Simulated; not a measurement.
# BAs (F-43m): free strain along [100] against strain, fitted and tested on a withheld row

System: BAs (F-43m), 1 B and 1 As in the cell. From the study “BAs (F-43m) under uniaxial strain along [001]”.

Method: DFT LDA, scalar-relativistic, plane waves, PAW; PAW set soft_1. Settings shared by all rows: cutoff 420 eV. The PAW files were made for PBE; the program adapts parts of them to the functional of the run, but their partial waves stay those of PBE, an approximation that was not tested in this session. Only the zone centre was solved, so an instability at another wavevector cannot show here.

Stress is positive in compression; energies are extrapolated to zero smearing, and E0 is that at rest; the edges not held and the atoms are relaxed in each cell.

The table, with one value held back:

```
strain (%)  free strain along [100] (%)
        -4                        0.941
        -3                        0.685
        -2                        0.443
        -1                            ?
         0                        0.000
         1                       -0.197
         2                       -0.384
         3                       -0.558
         4                       -0.719
```

Choose a law, fit it, and give the withheld free strain along [100] (strain = -1 %).

**Law.** A free edge answers a strain in proportion at first, so a cubic holds the ratio and its change. In symbols, y = c0 + c1 x + c2 x² + c3 x³, both in %, with free strain along [100] in %.

**Fit.** Least squares on 8 rows gives c0 = 0.0017024, c1 = -0.20646, c2 = 0.006846 and c3 = -6.6743e-5.

```
strain (%)  computed      fit  computed − fit
        -4     0.941   0.9413         -0.0003
        -3     0.685   0.6845          0.0005
        -2     0.443   0.4425          0.0005
         0     0.000   0.0017         -0.0017
         1    -0.197  -0.1980          0.0010
         2    -0.384  -0.3844          0.0004
         3    -0.558  -0.5579         -0.0001
         4    -0.719  -0.7189         -0.0001
```

At zero strain the ratio is −c1 = 0.206, the Poisson ratio for this pair of directions.

**Prediction.** At strain = -1 % the law predicts 0.2151 %. The computed value is 0.215 %, within one unit of its last digit of the prediction. The row lies between fitted rows, so this is an interpolation. The miss is of the size of the rounding of the printed values.

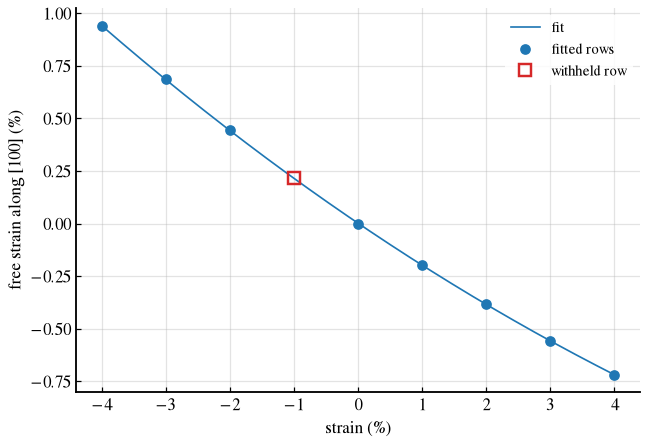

The rows, the fitted law and the withheld row.

Measured cost of this study's runs, whether or not they are used above (LDA, BAs, 2 atoms, cutoff 420 eV), all on 4 threads of Arm Neoverse V2, shared host:

| run | k-mesh | runs | wall time |
| --- | --- | --- | --- |
| cell relaxation | 10×10×10 | 1 | 2.3 s |
| cell relaxation | 12×12×12 | 9 | 2.1 to 6.2 s each |
| DFPT phonons | 12×12×12 | 9 | 18 to 62 s each |

[Logs are printed without paths, hosts, clocks, repeated set-up lines and the standing remarks that a program may print on its own settings, such as how far it seeks lower states.]

[Hosts, paths, dates, database ids (printed as entryN), source tags and the programs' standing remarks are cut or masked in the printed files.]
